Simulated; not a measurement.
**CH3B2Br: trial inputs and their diagnosis**

3 inputs were typed for CH3B2Br. Each is run as it stands; the log then has to tell whether the result can be used.

Program: an electronic-structure code, Gaussian basis. Level of theory: the settings change from run to run. These are calculated values, not measurements.

### 1 The molecule

The structure was relaxed beforehand with PBE0-D4 in a triple-zeta def2 set.

SMILES `BrC1BB1`, 7 atoms, charge 0, spin multiplicity 1.

Atoms are counted from 1 here; the program's logs count them from 0.

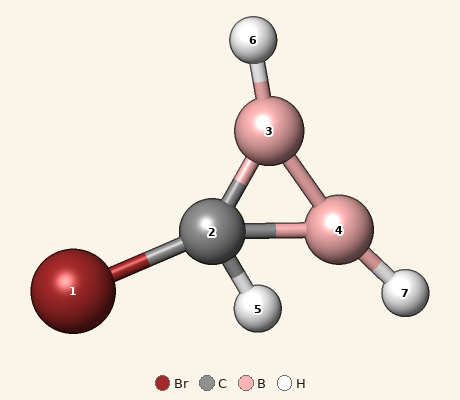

The structure; bromine red, carbon grey, boron pink, hydrogen white; atoms are numbered from 1 in the order of the file.

As a file:

```xyz
7
CH3B2Br
Br   -2.21886   -1.00808   -0.53771
C    -0.54837   -0.23360   -0.08580
B     0.11080    0.48967    0.97678
B     0.98718    0.18956   -0.27850
H     0.02771   -0.49560   -1.05038
H    -0.11286    0.92171    2.05016
H     1.81569    0.06845   -1.12025
```

### 2 Attempt 1

File in.yaml:

```yaml
crystal:
  periodic: [false, false, false]
  atoms:
    - {symbol: Br, position_ang: [-2.218855, -1.008082, -0.537709]}
    - {symbol: C, position_ang: [-0.548366, -0.233603, -0.085796]}
    - {symbol: B, position_ang: [0.110801, 0.489673, 0.976779]}
    - {symbol: B, position_ang: [0.987182, 0.189556, -0.278502]}
    - {symbol: H, position_ang: [0.027711, -0.495603, -1.050379]}
    - {symbol: H, position_ang: [-0.112863, 0.921708, 2.050159]}
    - {symbol: H, position_ang: [1.815688, 0.068452, -1.120253]}
basis:
  gaussian: {orbitals: x2c-TZVPPall, fitting: {mean_field: cc-pVTZ-jkfit}}
hamiltonian: {xc: {name: revPBE}}
accuracy: high
smearing: {width: 0.1}
output: {forces: true}
```

Command:

```sh
$ dft run in.yaml --threads 2 --pin off --events-out ev --progress --plain --max-ram 4352MiB
```

Output:

```text
Error: YAML parse error: error: line 15 column 1: unknown field `smearing`, expected one of crystal, accuracy, basis, kpoints, hamiltonian, magnetization, projection, total_charge, correlation, batch, efield, external_charges, scf, relax, neb, saddle, md, ramp, phonons, dielectric, real_time, elastic, magnetic_configurations, gw, evaluate, workflow, output, checkpoint, execution
  --> <input>:15:1
   |
13 | hamiltonian: {xc: {name: revPBE}}
14 | accuracy: high
15 | smearing: {width: 0.1}
   | ^ unknown field `smearing`, expected one of crystal, accuracy, basis, kpoints, hamiltonian, magnetization, projection, total_charge, correlation, batch, efield, external_charges, scf, relax, neb, saddle, md, ramp, phonons, dielectric, real_time, elastic, magnetic_configurations, gw, evaluate, workflow, output, checkpoint, execution
16 | output: {forces: true}
   |
```

It took 0.05 s on 2 threads of Arm Neoverse V1, shared host.

Diagnosis: The program refused the input. The input holds a key that doesn't belong there. Fix: remove the key, or spell it as the input reference has it.

### 3 Attempt 2

File in.yaml:

```yaml
crystal:
  periodic: [false, false, false]
  atoms:
    - {symbol: Br, position_ang: [-4.949133, -2.469198, -0.904365]}
    - {symbol: C, position_ang: [-0.838247, -0.318699, -0.024167]}
    - {symbol: B, position_ang: [0.130383, 1.099685, 1.807448]}
    - {symbol: B, position_ang: [2.568462, 0.347950, -0.498583]}
    - {symbol: H, position_ang: [-0.004480, -1.274273, -2.186163]}
    - {symbol: H, position_ang: [-0.361684, 2.079173, 4.299327]}
    - {symbol: H, position_ang: [4.044193, 0.232559, -2.292458]}
basis:
  gaussian: {orbitals: def2-mTZVPP, fitting: {mean_field: cc-pVTZ-jkfit}}
hamiltonian: {xc: {name: B3LYP}}
accuracy: high
```

Launched as before.

Output, shortened:

```text
Functional definition: B3LYP
  name "B3LYP"
  cite "Stephens, Devlin, Chabalowski & Frisch, J. Phys. Chem. 98, 11623 (1994) doi:10.1021/j100096a001"
  cite "Becke, Phys. Rev. A 38, 3098 (1988) doi:10.1103/PhysRevA.38.3098"
  cite "Lee, Yang & Parr, Phys. Rev. B 37, 785 (1988) doi:10.1103/PhysRevB.37.785"
  cite "Vosko, Wilk & Nusair, Can. J. Phys. 58, 1200 (1980) doi:10.1139/p80-159"
[...]
534 factors; integrals over basis functions are off by at most 3.3e-1 eV
[...]
mean field -72459.45063840 eV, -2662.8356961817 hartree, gradient 5.8e-8 eV, S^2 0.000000; 9 other end points of the search recorded, 0 dependent functions left out
reference -72459.45069543 eV, -2662.8356982772 hartree; 27, 27 occupied and 81, 81 virtual orbitals, 534 factors
Total energy: -72459.45069543 eV, -2662.8356982772 hartree
```

It took 23 s on 2 threads of Arm Neoverse V1, shared host.

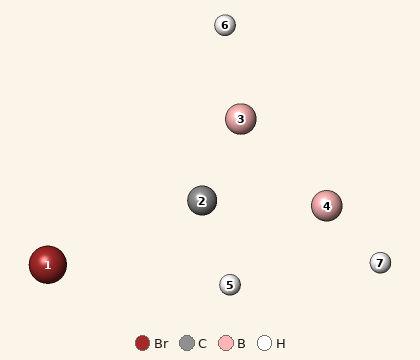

The geometry of this input.

**Diagnosis.** The run converged, but a converged run isn't a right one. The geometry is stretched to more than twice its size. The shortest distance is 2.33 Å (B4–H7), against 1.15 Å in the relaxed molecule. Its coordinates are also moved off the relaxed structure. Its energy is no property of the relaxed molecule. Cure: use the relaxed coordinates.

### 4 Attempt 3

File in.yaml:

```yaml
crystal:
  periodic: [false, false, false]
  atoms:
    - {symbol: Br, position_ang: [-2.108982, -0.921160, -0.465788]}
    - {symbol: C, position_ang: [-0.519089, -0.259560, -0.149101]}
    - {symbol: B, position_ang: [-0.062251, 0.565609, 0.991545]}
    - {symbol: B, position_ang: [1.092370, 0.274170, -0.245812]}
    - {symbol: H, position_ang: [0.050275, -0.692296, -1.131854]}
    - {symbol: H, position_ang: [-0.060019, 0.845945, 2.057125]}
    - {symbol: H, position_ang: [1.892647, 0.164456, -1.109830]}
basis:
  gaussian: {orbitals: def2-TZVPD}
total_charge: -1
magnetization: {spin_polarized: true, initial_magnetization: 1}
hamiltonian: {xc: {name: PBE0}, dispersion: d3bj}
relax: {f_tol: 0.001, max_steps: 1}
```

Launched as before.

Output:

```text
Functional definition: PBE0
  name "PBE0"
  cite "Adamo & Barone, J. Chem. Phys. 110, 6158 (1999) doi:10.1063/1.478522"
  cite "Perdew, Burke & Ernzerhof, Phys. Rev. Lett. 77, 3865 (1996) doi:10.1103/PhysRevLett.77.3865"
  parent pbe
  parameter a = 0.25
  parameter kappa = 0.804
  parameter beta = 0.06672455060314922
  exchange = (1 - a)*pbe_x(kappa = kappa, mu = beta*pi^2/3) + a*exact_x
  correlation = pbe_c(beta = beta)
1129 factors; their error is unknown
mean field evaluation 1: about -72463.4355 eV, gradient 3.2e1 eV
mean field evaluation 2: about -72434.5339 eV, gradient 6.5e1 eV
mean field evaluation 4: about -72469.6233 eV, gradient 5.1e0 eV
mean field evaluation 8: about -72469.7754 eV, gradient 2.4e-1 eV
mean field evaluation 16: about -72469.8141 eV, gradient 2.2e-2 eV
mean field evaluation 32: about -72470.0671 eV, gradient 2.3e-1 eV
mean field evaluation 64: about -72470.1127 eV, gradient 4.3e-1 eV
mean field -72470.12891425 eV, -2663.2281155809 hartree, gradient 1.0e-5 eV, S^2 0.758104; 9 other end points of the search recorded, 0 dependent functions left out
the calculation of the forces begins
reference -72470.12895334 eV, -2663.2281170175 hartree; 28, 27 occupied and 167, 168 virtual orbitals, 1129 factors
relax step   1: F+E_penalty+E_count = -72470.25128983 eV  Δ(F+E_penalty+E_count) = +0.000e0 eV  max|allowed force component| = 5.506e0 eV/Å  Δτ_max = 0.0000 Å  (246 SCF iters, accepted)
Error: geometry relaxation did not converge after 1 steps: max|allowed force component| = 5.51e0 eV/Å (threshold 1.0e-3). Raise `relax.max_steps` over both its present limit and 1, loosen `relax.f_tol`, or start from a geometry closer to equilibrium. Where this run's directory can be resumed (`checkpoint.write`), a resume goes on for up to `relax.max_steps` more
```

It took 50 s on 2 threads of Arm Neoverse V1, shared host; peak memory 0.94 GiB.

What is wrong: The run did not converge. The relaxation is allowed too few steps for its threshold. The start was also shaken off the relaxed geometry, so there is far to go. It also asks for charge -1 and multiplicity 2, another species or state than the molecule above. Cure: raise relax.max_steps, and set charge and spin to those of the species named.

### 5 How the tries ended

```csv
attempt,level,ended,cause,time
1,revPBE/x2c-TZVPPall,refused,the input holds a key that doesn't belong there,0.05 s
2,B3LYP/def2-mTZVPP,converged,the geometry is stretched to more than twice its size,23 s
3,PBE0/def2-TZVPD,not converged,the relaxation is allowed too few steps for its threshold,50 s
```

**Reading.** 1 refused, 1 converged, 1 not converged. A refusal costs next to no computing time. The dangerous case is the input that converges on a wrong geometry, charge, spin, basis or grid: often only a look at the input shows it.
